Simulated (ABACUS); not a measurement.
**Run report: BP, band-structure run (part 1 of 2)**

- system: BP (2 atoms in the cell)
- method: Kohn-Sham DFT of a periodic cell, PBE, PseudoDojo NC SR 0.5 PBE standard, no spin polarisation (ABACUS 3.10.1)

The structure derives from an entry of the Crystallography Open Database.

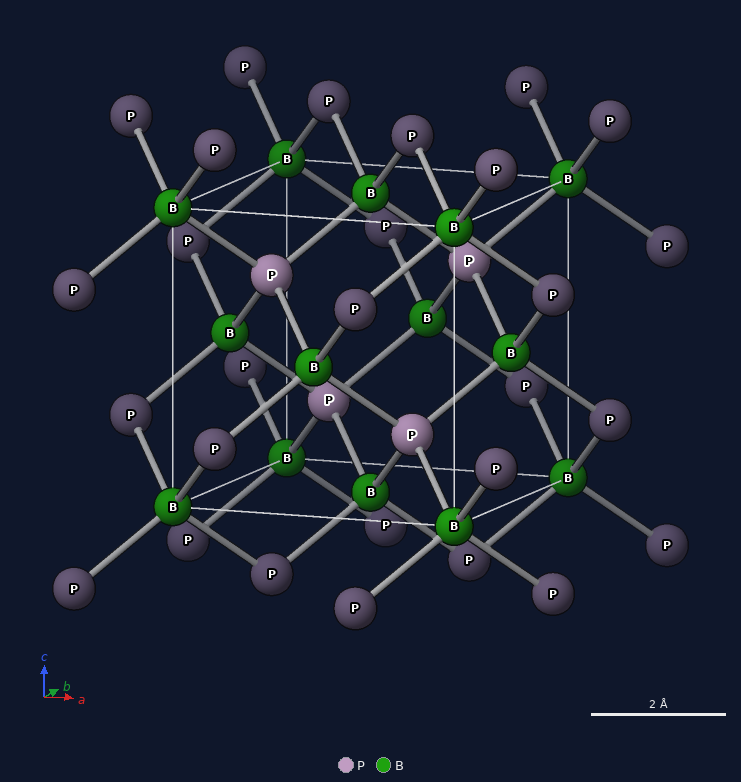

**Figure 1.** The structure (ball-and-stick view of the cell 4 times as large as that of the calculation, set on its symmetry axes, seen slightly off an axis; neighbours outside the cell are drawn fainter).

The input
```python
"""ABACUS run from a structure file: ASE reads it, the script writes STRU, KPT and INPUT."""
import re
import subprocess
import spglib
from ase import Atoms
from ase.io import read
from ase.units import Bohr

atoms = read("BP.cif")
cell, frac, numbers = spglib.standardize_cell((atoms.cell[:], atoms.get_scaled_positions(), atoms.numbers), to_primitive=True, symprec=1e-4)
atoms = Atoms(numbers=numbers, cell=cell, scaled_positions=frac, pbc=True)  # the primitive cell
atoms = atoms[(-atoms.numbers).argsort(kind="stable")]  # ABACUS lists atoms element by element
pseudo = {'P': 'P.upf', 'B': 'B.upf'}
orbital = {'P': 'P_confined-atom_7au_1s1p.orb', 'B': 'B_confined-atom_7au_1s1p.orb'}
magmoms = None
kmesh = [9, 9, 9]
params = {
    'suffix': 'BP',
    'calculation': 'scf',
    'basis_type': 'lcao',
    'pseudo_dir': './',
    'orbital_dir': './',
    'symmetry': 1,
    'dft_functional': 'pbe',
    'ecutwfc': 100,
    'pseudo_rcut': 10,
    'nspin': 1,
    'nbands': 8,
    'ks_solver': 'genelpa',
    'smearing_method': 'fd',
    'smearing_sigma': 0.00367493,
    'scf_thr': 1e-07,
    'scf_nmax': 100,
    'mixing_type': 'broyden',
    'mixing_beta': 0.7,
    'cal_force': 1,
    'cal_stress': 1,
    'out_mul': 1,
    'out_chg': 1,
}

symbols = atoms.get_chemical_symbols()
elements = list(dict.fromkeys(symbols))
lines = ["ATOMIC_SPECIES"] + [f"{e} {atoms.get_masses()[symbols.index(e)]:.4f} {pseudo[e]}" for e in elements]
if orbital:
    lines += ["", "NUMERICAL_ORBITAL"] + [orbital[e] for e in elements]
lines += ["", "LATTICE_CONSTANT", f"{1 / Bohr:.10f}", "", "LATTICE_VECTORS"]
lines += [" ".join(f"{x:.10f}" for x in v) for v in atoms.cell]
lines += ["", "ATOMIC_POSITIONS", "Direct"]
for e in elements:
    lines += ["", e, "0.0", str(symbols.count(e))]
    for i, p in enumerate(atoms.get_scaled_positions(wrap=False)):
        if symbols[i] == e:
            mag = "" if magmoms is None else " mag " + " ".join(str(x) for x in (magmoms[i] if isinstance(magmoms[i], list) else [magmoms[i]]))
            lines.append(" ".join(f"{x:.10f}" for x in p) + " 1 1 1" + mag)
open("STRU", "w").write("\n".join(lines) + "\n")
open("KPT", "w").write("K_POINTS\n0\nGamma\n%d %d %d 0 0 0\n" % tuple(kmesh))
open("INPUT", "w").write("INPUT_PARAMETERS\n" + "".join(f"{k:<20s}{v}\n" for k, v in params.items()))

done = subprocess.run(['mpirun', '-np', '4', 'abacus'])
if done.returncode:
    raise SystemExit(done.returncode)
log = open("OUT.BP/running_scf.log").read()
print("final energy (eV):", re.findall(r"FINAL_ETOT_IS (\S+)", log))
```

File BP.cif
```
data_BP
_cell_length_a 4.53800000
_cell_length_b 4.53800000
_cell_length_c 4.53800000
_cell_angle_alpha 90.00000000
_cell_angle_beta 90.00000000
_cell_angle_gamma 90.00000000
_space_group_name_H-M_alt 'F-43m'
_space_group_name_Hall 'F -4 2 3'
_space_group_IT_number 216
loop_
_space_group_symop_operation_xyz
'x,y,z'
'y,-x,-z'
'-x,-y,z'
'-y,x,-z'
'x,-y,-z'
'y,x,z'
'-x,y,-z'
'-y,-x,z'
'z,x,y'
'-z,y,-x'
'z,-x,-y'
'-z,-y,x'
'-z,x,-y'
'z,y,x'
'-z,-x,y'
'z,-y,-x'
'y,z,x'
'-x,-z,y'
'-y,z,-x'
'x,-z,-y'
'-y,-z,x'
'x,z,y'
'y,-z,-x'
'-x,z,-y'
'x,y+1/2,z+1/2'
'y,-x+1/2,-z+1/2'
'-x,-y+1/2,z+1/2'
'-y,x+1/2,-z+1/2'
'x,-y+1/2,-z+1/2'
'y,x+1/2,z+1/2'
'-x,y+1/2,-z+1/2'
'-y,-x+1/2,z+1/2'
'z,x+1/2,y+1/2'
'-z,y+1/2,-x+1/2'
'z,-x+1/2,-y+1/2'
'-z,-y+1/2,x+1/2'
'-z,x+1/2,-y+1/2'
'z,y+1/2,x+1/2'
'-z,-x+1/2,y+1/2'
'z,-y+1/2,-x+1/2'
'y,z+1/2,x+1/2'
'-x,-z+1/2,y+1/2'
'-y,z+1/2,-x+1/2'
'x,-z+1/2,-y+1/2'
'-y,-z+1/2,x+1/2'
'x,z+1/2,y+1/2'
'y,-z+1/2,-x+1/2'
'-x,z+1/2,-y+1/2'
'x+1/2,y,z+1/2'
'y+1/2,-x,-z+1/2'
'-x+1/2,-y,z+1/2'
'-y+1/2,x,-z+1/2'
'x+1/2,-y,-z+1/2'
'y+1/2,x,z+1/2'
'-x+1/2,y,-z+1/2'
'-y+1/2,-x,z+1/2'
'z+1/2,x,y+1/2'
'-z+1/2,y,-x+1/2'
'z+1/2,-x,-y+1/2'
'-z+1/2,-y,x+1/2'
'-z+1/2,x,-y+1/2'
'z+1/2,y,x+1/2'
'-z+1/2,-x,y+1/2'
'z+1/2,-y,-x+1/2'
'y+1/2,z,x+1/2'
'-x+1/2,-z,y+1/2'
'-y+1/2,z,-x+1/2'
'x+1/2,-z,-y+1/2'
'-y+1/2,-z,x+1/2'
'x+1/2,z,y+1/2'
'y+1/2,-z,-x+1/2'
'-x+1/2,z,-y+1/2'
'x+1/2,y+1/2,z'
'y+1/2,-x+1/2,-z'
'-x+1/2,-y+1/2,z'
'-y+1/2,x+1/2,-z'
'x+1/2,-y+1/2,-z'
'y+1/2,x+1/2,z'
'-x+1/2,y+1/2,-z'
'-y+1/2,-x+1/2,z'
'z+1/2,x+1/2,y'
'-z+1/2,y+1/2,-x'
'z+1/2,-x+1/2,-y'
'-z+1/2,-y+1/2,x'
'-z+1/2,x+1/2,-y'
'z+1/2,y+1/2,x'
'-z+1/2,-x+1/2,y'
'z+1/2,-y+1/2,-x'
'y+1/2,z+1/2,x'
'-x+1/2,-z+1/2,y'
'-y+1/2,z+1/2,-x'
'x+1/2,-z+1/2,-y'
'-y+1/2,-z+1/2,x'
'x+1/2,z+1/2,y'
'y+1/2,-z+1/2,-x'
'-x+1/2,z+1/2,-y'
loop_
_atom_site_label
_atom_site_type_symbol
_atom_site_symmetry_multiplicity
_atom_site_Wyckoff_symbol
_atom_site_fract_x
_atom_site_fract_y
_atom_site_fract_z
_atom_site_occupancy
P1 P 4 c 0.2500000000 0.2500000000 0.2500000000 1
B1 B 4 a 0.0000000000 0.0000000000 0.0000000000 1
```

File INPUT
```
INPUT_PARAMETERS
suffix              BP
calculation         scf
basis_type          lcao
pseudo_dir          ./
orbital_dir         ./
symmetry            1
dft_functional      pbe
ecutwfc             100
pseudo_rcut         10
nspin               1
nbands              8
ks_solver           genelpa
smearing_method     fd
smearing_sigma      0.00367493
scf_thr             1e-07
scf_nmax            100
mixing_type         broyden
mixing_beta         0.7
cal_force           1
cal_stress          1
out_mul             1
out_chg             1
```

File STRU
```
ATOMIC_SPECIES
P 30.9738 P.upf
B 10.8100 B.upf

NUMERICAL_ORBITAL
P_confined-atom_7au_1s1p.orb
B_confined-atom_7au_1s1p.orb

LATTICE_CONSTANT
1.8897261258

LATTICE_VECTORS
0.0000000000 2.2690000000 2.2690000000
2.2690000000 0.0000000000 2.2690000000
2.2690000000 2.2690000000 0.0000000000

ATOMIC_POSITIONS
Direct

P
0.0
1
0.2500000000 0.2500000000 0.2500000000 1 1 1

B
0.0
1
0.0000000000 0.0000000000 -0.0000000000 1 1 1
```

File KPT
```
K_POINTS
0
Gamma
9 9 9 0 0 0
```

Run on 4 threads of AMD EPYC (Zen 5), 16 GiB of memory available, shared host.

Launch command:
```bash
OMP_NUM_THREADS=1 python run_abacus.py > log
```

What the program printed
```
ABACUS v3.10.1

               Atomic-orbital Based Ab-initio Computation at UStc

 ------------------------------------------------------------------------------------

 READING GENERAL INFORMATION
                           global_out_dir = OUT.BP/
                           global_in_card = INPUT
                               pseudo_dir = ./
                              orbital_dir = ./
                                    DSIZE = 4
                                    GSIZE = 1

 READING UNITCELL INFORMATION
                                    ntype = 2
                  lattice constant (Bohr) = 1.88973
              lattice constant (Angstrom) = 1

 READING ATOM TYPE 1
                               atom label = P
                      L=0, number of zeta = 1
                      L=1, number of zeta = 1
             number of atom for this type = 1

 READING ATOM TYPE 2
                               atom label = B
                      L=0, number of zeta = 1
                      L=1, number of zeta = 1
             number of atom for this type = 1

                        TOTAL ATOM NUMBER = 2
DIRECT COORDINATES
    atom                   x                   y                   z     mag                  vx                  vy                  vz
taud_P1            0.2500000000        0.2500000000        0.2500000000  0.0000        0.0000000000        0.0000000000        0.0000000000
taud_B1            0.0000000000        0.0000000000        0.0000000000  0.0000        0.0000000000        0.0000000000        0.0000000000

                          Volume (Bohr^3) = 157.663
                             Volume (A^3) = 23.3632

 Lattice vectors: (Cartesian coordinate: in unit of a_0)
                   +0              +2.269              +2.269
               +2.269                  +0              +2.269
               +2.269              +2.269                  +0
 Reciprocal vectors: (Cartesian coordinate: in unit of 2 pi/a_0)
            -0.220361           +0.220361           +0.220361
            +0.220361           -0.220361           +0.220361
            +0.220361           +0.220361           -0.220361
 The esolver type has been set to : ksdft_lcao

                PAO radial cut off (Bohr) = 10

 Read in pseudopotential file is P.upf
                     pseudopotential type = NC
          exchange-correlation functional = PBE
                 nonlocal core correction = 1
                        valence electrons = 5
                                     lmax = 2
                           number of zeta = 2
                     number of projectors = 6
                           L of projector = 0
                           L of projector = 0
                           L of projector = 1
                           L of projector = 1
                           L of projector = 2
                           L of projector = 2
                PAO radial cut off (Bohr) = 10

 Read in pseudopotential file is B.upf
                     pseudopotential type = NC
          exchange-correlation functional = PBE
                 nonlocal core correction = 1
                        valence electrons = 3
                                     lmax = 1
                           number of zeta = 2
                     number of projectors = 4
                           L of projector = 0
                           L of projector = 0
                           L of projector = 1
                           L of projector = 1
     initial pseudo atomic orbital number = 8

 SETUP THE ELECTRONS NUMBER
             electron number of element P = 5
       total electron number of element P = 5
             electron number of element B = 3
       total electron number of element B = 3
            AUTOSET number of electrons:  = 8
                           occupied bands = 4
                                   NLOCAL = 8
                                   NBANDS = 8
                                   NBANDS = 8
                                   NLOCAL = 8

 SETUP THE PLANE WAVE BASIS
 energy cutoff for charge/potential (unit:Ry) = 400
            fft grid for charge/potential = [ 40, 40, 40 ]
                        fft grid division = [ 5, 5, 5 ]
        big fft grid for charge/potential = [ 8, 8, 8 ]
                                     nbxx = 128
                                     nrxx = 16000

 SETUP PLANE WAVES FOR CHARGE/POTENTIAL
                    number of plane waves = 21331
                         number of sticks = 1027

 PARALLEL PW FOR CHARGE/POTENTIAL
     PROC   COLUMNS(POT)             PW
        1            257           5333
        2            256           5333
        3            257           5333
        4            257           5332
 --------------- sum -------------------
        4           1027          21331
                            number of |g| = 250
                                  max |g| = 36.128
                                  min |g| = 0.145677

----------- Double Check Mixing Parameters Begin ------------
mixing_type: broyden
mixing_beta: 0.7
mixing_gg0: 1
mixing_gg0_min: 0.1
mixing_ndim: 8
----------- Double Check Mixing Parameters End ------------

 LATTICE VECTORS: (CARTESIAN COORDINATE: IN UNIT OF A0)
                   +0              +2.269              +2.269
               +2.269                  +0              +2.269
               +2.269              +2.269                  +0
                       right hand lattice = 1
                                   NORM_A = 3.20885
                                   NORM_B = 3.20885
                                   NORM_C = 3.20885
                           ALPHA (DEGREE) = 60
                           BETA  (DEGREE) = 60
                           GAMMA (DEGREE) = 60

 The lattice vectors have been changed (STRU_SIMPLE.cif)

(for optimal symmetric configuration:)
                             BRAVAIS TYPE = 3
                     BRAVAIS LATTICE NAME = 03. Cubic F (face-centered)
                                    ibrav = 3
                                    IBRAV = 3
                                  BRAVAIS = FACE CENTERED CUBIC
                       LATTICE CONSTANT A = 4.538
Original cell was already a primitive cell.
                        ROTATION MATRICES = 48
              PURE POINT GROUP OPERATIONS = 24
                   SPACE GROUP OPERATIONS = 24
                                       C2 = 3
                                       C3 = 8
                                       C4 = 0
                                       C6 = 0
                                       S1 = 6
                                       S3 = 0
                                       S4 = 6
                                       S6 = 0
                              POINT GROUP = T_d
                                       C2 = 3
                                       C3 = 8
                                       C4 = 0
                                       C6 = 0
                                       S1 = 6
                                       S3 = 0
                                       S4 = 6
                                       S6 = 0
               POINT GROUP IN SPACE GROUP = T_d
```
